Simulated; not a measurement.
# Single-point calculation, with input and output: W

System: W (Pmm2, 8 atoms in the cell).
Method: DFT r2SCAN, scalar-relativistic, plane waves, PAW, no spin polarisation.

The structure derives from an entry of the Crystallography Open Database. It belongs to a series of runs on one base structure; here: atom 1 (W) moved +0.500 A along Cartesian [0 0 1]. Figures and captions count atoms from 1; the log counts them from 0 in places.

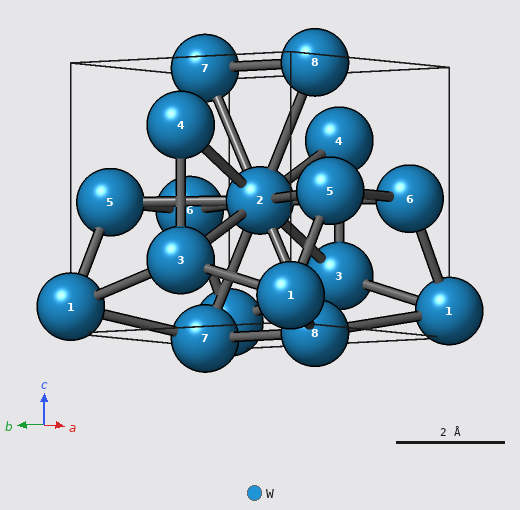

Figure 1. The structure as given in the input (ball-and-stick view of the cell of the calculation, seen at an oblique angle; atoms are numbered from 1 in the order of the input).

Input
```yaml
crystal:
  lattice:
    - [5.0530320343, 0.0, 0.0]
    - [0.0, 5.0530320343, 0.0]
    - [0.0, 0.0, 5.0530320343]
  atoms:
    - { symbol: W, position: [0.0, 0.0, 0.0989504908] }
    - { symbol: W, position: [0.5, 0.5, 0.5] }
    - { symbol: W, position: [0.0, 0.5, 0.25] }
    - { symbol: W, position: [0.0, 0.5, 0.75] }
    - { symbol: W, position: [0.25, 0.0, 0.5] }
    - { symbol: W, position: [0.75, 0.0, 0.5] }
    - { symbol: W, position: [0.5, 0.75, 0.0] }
    - { symbol: W, position: [0.5, 0.25, 0.0] }
basis:
  ecutwfc: 500
kpoints:
  mp_grid: { grid: [8, 8, 8] }
hamiltonian:
  xc: r2scan
scf:
  occupations: { method: gaussian, width: 0.15 }
output:
  forces: true
  stress: true
  eigenvalues: true
  write_density: true
  write_potential: true
  elf: true
  volumetric_format: npy
```

Run on 2 threads of Intel Xeon @ 2.50GHz (Skylake/Cascade Lake), 189 GiB of memory available, shared host.

Launched with:
```bash
dft run input.yaml --threads 2 --pin off --max-ram 5120MiB --backend cpu --events-out ev --progress --plain --runs-dir out
```

Log
```
Engine: dft, x86_64-unknown-linux-gnu
Pseudopotentials: kind: paw
Pseudopotential: W, paw, valence charge 14, recommended cutoff 500 eV (meta_gga), W.paw
Functional definition: r2SCAN
  parameter k0 = 0.174
  parameter k1 = 0.065
  parameter a1 = 4.9479
  exchange = r2scan_x(k0 = k0, k1 = k1, a1 = a1)
  correlation = r2scan_c
Crystal: 8 atoms, lattice volume = 129.020 Å³
Basis set: ecut = 500 eV, 3239 PW (Γ), exchange–correlation on 160×160×160 points (64 copies of the dense FFT grid, shifted against one another)
Bands: 68, of which v1, the nominal top of the filled ones, is band 56 counted from 1 (55 counted from 0)
Symmetry: 4 space group operations
Space group: Pmm2 (ITA 25), of the structure as read, at distance tolerance 5.1e-5 Å
k-points: 125 of 512 (time reversal used)
Non-local potential: W, projectors of the file, l = 0: 3, l = 1: 2, l = 2: 2, l = 3: 1
PAW form: soft (Blöchl's): semilocal exchange-correlation on the pseudo side does not see the compensation charge
PAW frozen core: W, regenerated for the run's functional (the file was generated under x = pbe(κ = 0.804, μ = 0.2195149727645171), c = pbe(β = 0.06672455060314922))
PAW one-centre angular grid: W, 590 points (default); XC on 160 Gauss nodes
Initial density: superposition of atomic densities (neutral atoms: chi_scale 0, normalization atom), corrected by the library's trained network
Initial wavefunctions: pseudopotential atomic-orbital guess
Functional: x = r2scan, c = r2scan; τ floored in thin density (d = 2e-4 eV/Å³)
SCF iter   1: F=—  HF=-83175.049987 eV  |F-HF|=—  |Δ(HF+E_count)|=         —  Δρ=8.62e-3  dr2=1.02e-1  dr2_τ=4.40e-1  ethr=1.77e-3  ⟨swp⟩=4.4  Hψ=31632  notcnv=0
preconditioner: auto → Kerker (q_TF=auto, 2.665 Å⁻¹)  [metal: Δε(μ)=0.007 eV  Ē_g=5.395 eV  σ=0.150 eV  W_gap=0.03  n_scr=32 (ndim 8)  ℏωp=22.6 eV  f_vac=0.000  D(μ)=3.24/eV (n_scr^D=18)]
SCF iter   2: F=—  HF=-83175.198442 eV  |F-HF|=—  |Δ(HF+E_count)|=   1.48e-1  Δρ=5.32e-3  dr2=2.32e-2  dr2_τ=3.20e-3  ethr=9.13e-5  ⟨swp⟩=2.1  Hψ=12703  notcnv=0  defer=5
SCF iter   3: F=—  HF=-83175.203329 eV  |F-HF|=—  |Δ(HF+E_count)|=   4.89e-3  Δρ=1.68e-3  dr2=5.59e-3  dr2_τ=1.08e-3  ethr=2.08e-5  ⟨swp⟩=2.0  Hψ=11027  notcnv=0  defer=5
SCF iter   4: F=—  HF=-83175.203458 eV  |F-HF|=—  |Δ(HF+E_count)|=   1.29e-4  Δρ=3.71e-4  dr2=2.04e-4  dr2_τ=3.51e-5  ethr=4.99e-6  ⟨swp⟩=2.0  Hψ=11030  notcnv=0  defer=5
SCF iter   5: F=—  HF=-83175.203459 eV  |F-HF|=—  |Δ(HF+E_count)|=   1.30e-6  Δρ=1.40e-4  dr2=6.77e-5  dr2_τ=1.00e-5  ethr=1.83e-7  ⟨swp⟩=2.0  Hψ=11065  notcnv=0  defer=5
SCF iter   6: F=—  HF=-83175.203450 eV  |F-HF|=—  |Δ(HF+E_count)|=   9.80e-6  Δρ=3.80e-5  dr2=3.86e-6  dr2_τ=4.85e-7  ethr=6.04e-8  ⟨swp⟩=2.0  Hψ=10789  notcnv=0  defer=5
SCF iter   7: F=—  HF=-83175.203449 eV  |F-HF|=—  |Δ(HF+E_count)|=   3.89e-7  Δρ=1.53e-5  dr2=4.83e-7  dr2_τ=7.17e-8  ethr=3.45e-9  ⟨swp⟩=2.0  Hψ=11059  notcnv=0  defer=5
SCF iter   8: F=-83175.203449 eV  HF=-83175.203449 eV  |F-HF|=4.32e-8  |Δ(HF+E_count)|=   4.37e-8  Δρ=5.48e-6  dr2=6.79e-8  dr2_τ=1.56e-8  ethr=8.93e-11  ⟨swp⟩=15.2  Hψ=58340  notcnv=0
SCF 1 converged in 8 iterations: F = -83175.203449 eV  dr2 = 6.79e-8
  greatest PAW one-centre occupation: 0.999 electrons in one spin orbital (limit 2), on the W atom at site 3 (counted from 0), in its partial waves of l = 0
```

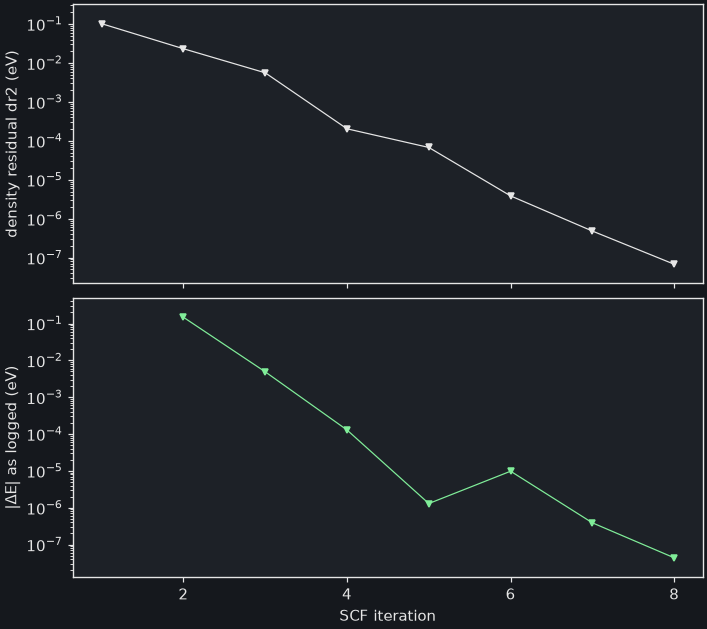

Figure 2. Convergence of the self-consistent field: density residual dr2 and size of the energy change against the SCF iteration. The residual falls at every step.

```
SCF converged after 8 iterations
Free energy (F): -83175.203449 eV
Harris-Foulkes:  -83175.203449 eV  (|F-HF|=4.32e-8)
Internal energy: -83175.167519 eV  (E = F + TS)
E sigma→0 (E₀):  -83175.185484 eV
Entropy (-TS):   -0.035930 eV (-4.491 meV/atom)
Fermi energy:    21.769383 eV
--- Per-component energies (eV) ---
  E_band       = -815.358002
  E_kinetic    = 3613.522383
  E_local      = -5121.905949  (includes V_loc(G=0)·N_el)
  E_nonlocal   = 14.014850
  E_hartree    = 1860.063286
  E_xc         = -1993.580668
  E_vxc        = -2081.384703  (∫ρ·V_xc dr)
  E_paw        = -68747.203347  (= ΣΔE_a)
  E_vpaw       = -1067.492813  (= ΣTr[D̂ρ^β])
  E_aug_tail   = -0.000398  (compensation charges beyond the density's cutoff)
  E_vtau       = 107.764523  (kinetic-family band-sum trace: ∫τ·v_τ [+ j·A + Jᵃ·Aᵃ] dr)
  E_ewald      = -12795.374087
  E_core_change = -4.703590  (= ΣΔE_core)
  E_smearing   = -0.035930  (= −TS)
  E_closure    = -0.000000  (closes the sum)
  Σ components = -83175.203449   (vs F -83175.203449, Δ=0.00e0)
--- Forces (eV/Å), atoms counted from 1 ---
  atom   1  W      0.00000000     0.00000000    -9.30144250
  atom   2  W      0.00000000     0.00000000     0.63300851
  atom   3  W      0.00000000     0.00000000     0.66497807
  atom   4  W      0.00000000     0.00000000     0.66753978
  atom   5  W      0.85900514     0.00000000     3.56243336
  atom   6  W     -0.85900514     0.00000000     3.56243336
  atom   7  W      0.00000000    -0.34635530     0.10554551
  atom   8  W      0.00000000     0.34635530     0.10554551
  max |Σ_I F_I| component: 4.16e-5 eV/Å
--- Stress (GPa, compression-positive) ---
        8.807726       0.000000       0.000000
        0.000000       4.505819       0.000000
        0.000000       0.000000      11.132578
  P = ⅓ Tr σ = 8.1487 GPa (81.487 kbar)
--- Band table (eV; the first three rows and the last of 125) ---
  k-point 0: bands = ["-54.0797", "-54.0416", "-53.9233", "-53.8857", "-53.8433", "-53.7194", "-53.6445", "-53.4707", "-18.8015", "-18.6187", "-18.4909", "-18.1900", "-18.1239", "-18.1187", "-17.8597", "-17.8100", "-17.7446", "-17.5474", "-17.5429", "-17.4841", "-17.4252", "-17.4222", "-17.3147", "-17.0676", "-17.0434", "-17.0240", "-16.8005", "-16.7873", "-16.6875", "-16.6776", "-16.5769", "-16.4779", "12.0706", "15.5553", "15.7072", "16.6564", "16.8118", "17.0984", "17.2546", "17.6687", "17.6866", "18.3358", "18.4154", "18.8395", "18.8434", "18.8490", "18.8688", "19.0323", "19.3986", "19.5921", "19.6002", "19.8520", "20.1868", "20.5655", "21.0360", "21.7548", "21.8025", "22.8256", "22.8900", "23.4703", "23.9215", "24.0809", "24.2058", "24.3964", "24.5872", "24.9945", "25.0240", "25.6965"]
  k-point 1: bands = ["-54.0762", "-54.0392", "-53.9242", "-53.8857", "-53.8480", "-53.7194", "-53.6446", "-53.4710", "-18.7985", "-18.6015", "-18.4540", "-18.1855", "-18.1260", "-18.0991", "-17.8637", "-17.7911", "-17.7701", "-17.5432", "-17.5312", "-17.4814", "-17.4270", "-17.4214", "-17.3175", "-17.0686", "-17.0623", "-17.0172", "-16.7973", "-16.7878", "-16.7587", "-16.6777", "-16.5930", "-16.4791", "12.2234", "15.4898", "15.8575", "16.4547", "16.7016", "17.2622", "17.4207", "17.6700", "17.7685", "18.1284", "18.2694", "18.5008", "18.7692", "18.8643", "18.8831", "19.0092", "19.5839", "19.6764", "19.7675", "19.9646", "20.2605", "20.6759", "21.0638", "21.7173", "21.9179", "22.5976", "22.8233", "23.5983", "23.8878", "24.0612", "24.2575", "24.3506", "24.8338", "24.9194", "24.9626", "25.6865"]
  k-point 2: bands = ["-54.0682", "-54.0315", "-53.9273", "-53.8857", "-53.8600", "-53.7194", "-53.6450", "-53.4717", "-18.7930", "-18.5979", "-18.2958", "-18.1745", "-18.1332", "-18.0455", "-17.8654", "-17.8180", "-17.7434", "-17.5504", "-17.5254", "-17.4745", "-17.4258", "-17.4035", "-17.3245", "-17.1425", "-17.0507", "-17.0002", "-16.9634", "-16.7895", "-16.7895", "-16.6780", "-16.6229", "-16.4819", "12.6610", "15.3177", "16.0203", "16.1751", "16.8139", "17.2537", "17.4020", "17.6731", "17.7767", "17.8904", "18.0246", "18.2909", "18.8390", "18.9487", "18.9585", "18.9599", "19.6606", "19.9048", "20.1450", "20.1599", "20.5008", "20.8576", "21.0312", "21.6050", "22.1395", "22.2179", "22.5960", "23.6227", "23.8313", "24.1174", "24.3280", "24.3741", "24.4916", "24.8203", "25.2409", "25.7567"]
  k-point 124: bands = ["-54.0116", "-53.9711", "-53.9706", "-53.8852", "-53.8456", "-53.8046", "-53.6513", "-53.4726", "-18.3919", "-18.0806", "-17.8987", "-17.8947", "-17.8459", "-17.8450", "-17.7547", "-17.7468", "-17.6077", "-17.5624", "-17.5275", "-17.5055", "-17.4737", "-17.4690", "-17.4478", "-17.4411", "-17.4354", "-17.3709", "-17.1391", "-17.1176", "-17.1075", "-17.0455", "-16.7449", "-16.5156", "16.2555", "16.2976", "16.4054", "16.4409", "16.5446", "16.6529", "16.9818", "17.2639", "17.7998", "18.3316", "18.3594", "18.5444", "18.9595", "19.1198", "19.3458", "19.3806", "19.4144", "19.7993", "19.8427", "20.0462", "20.2882", "20.4997", "20.6275", "20.6866", "22.4980", "22.9954", "23.0218", "23.0916", "23.6162", "23.6678", "24.2495", "24.7332", "24.8761", "24.9973", "25.1278", "25.2057"]
```

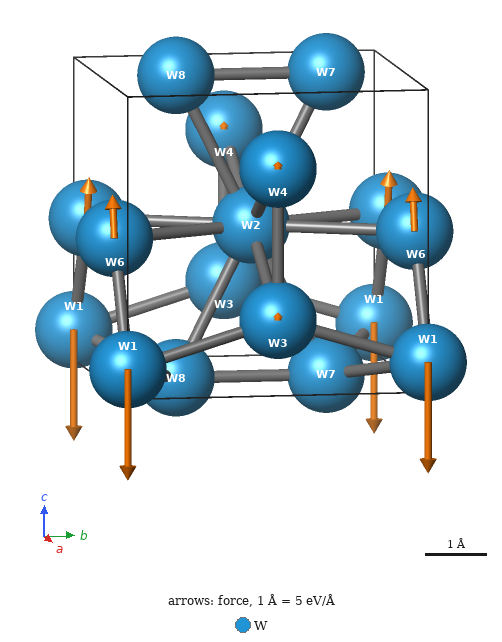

Figure 3. Forces on the atoms as orange arrows (ball-and-stick view of the cell of the calculation, seen slightly off an axis; atoms are numbered from 1 in the order of the input); the smallest are left out. The largest act on W1 (9.30 eV/Å); W5, W6 (3.66 eV/Å). The geometry is not a stationary point of this energy.

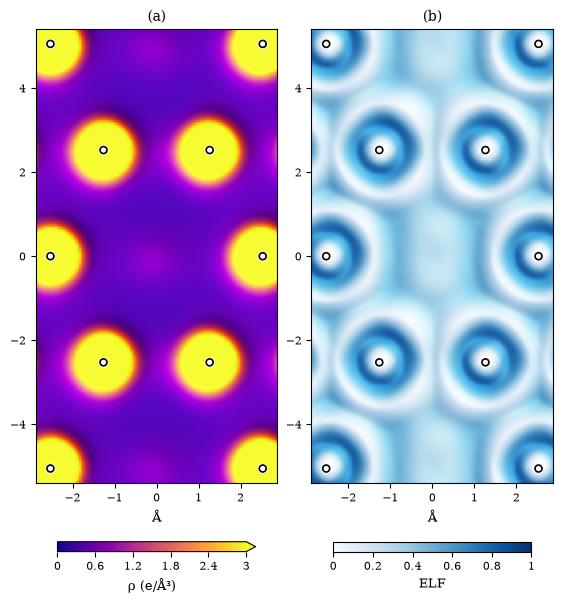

Figure 4. (a) valence charge density (pseudo); (b) ELF on the (001) plane of the conventional cell. Circles mark the nuclei in the plane (W). W–W (2.53 Å): the density is about 0.61 e/Å³ at the midpoint; the ELF is about 0.35 at the midpoint, which marks metallic bonding. Away from the nuclei the density in this plane falls to 0.26 e/Å³ at its lowest. The ELF has a maximum of about 0.55 in the space between the atoms. The strong features right at W lie inside the PAW spheres (semicore, d or f shells) and say nothing about bonding. The fields are those of the smooth PAW valence density.

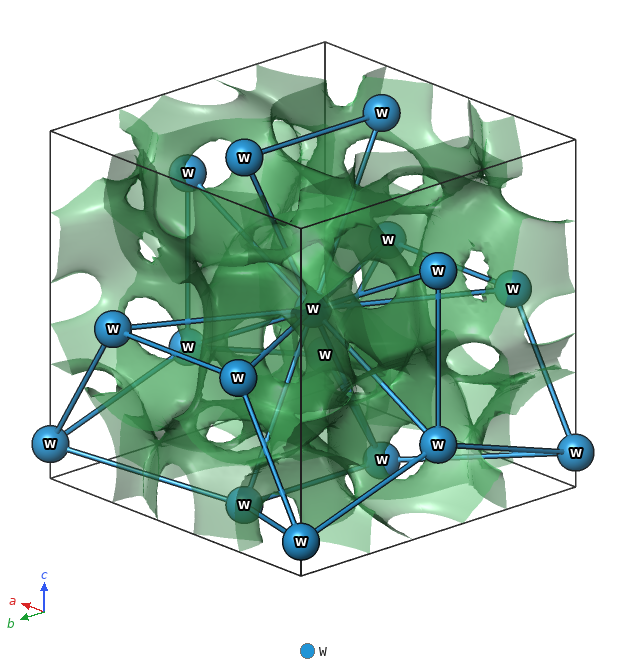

Figure 5. Isosurface of the ELF at 0.4 (green), seen at an oblique angle. Core shells and regions of very low density are left out. Sticks mark near contacts. The outline is the cell set on symmetry axes. Values along the shortest contacts: W–W (2.53 Å): the ELF is about 0.40 at the midpoint, which marks metallic bonding.

Summary

| quantity | value |
| --- | --- |
| outcome | converged |
| space group (tolerance 0.01 Å) | Pmm2 (25) |
| electrons treated | 112 |
| free energy | −83175.2034 eV |
| Fermi energy | 21.769 eV |
| gap on the k-point mesh | none (metallic) |
| pressure | 8.15 GPa |
| largest force (length of the vector) | 9.301 eV/Å |
| wall time | 4.3 min (CPU time 7.3 min) |
| peak memory | 1.3 GiB |

Spin–orbit coupling is left out, which matters for W.
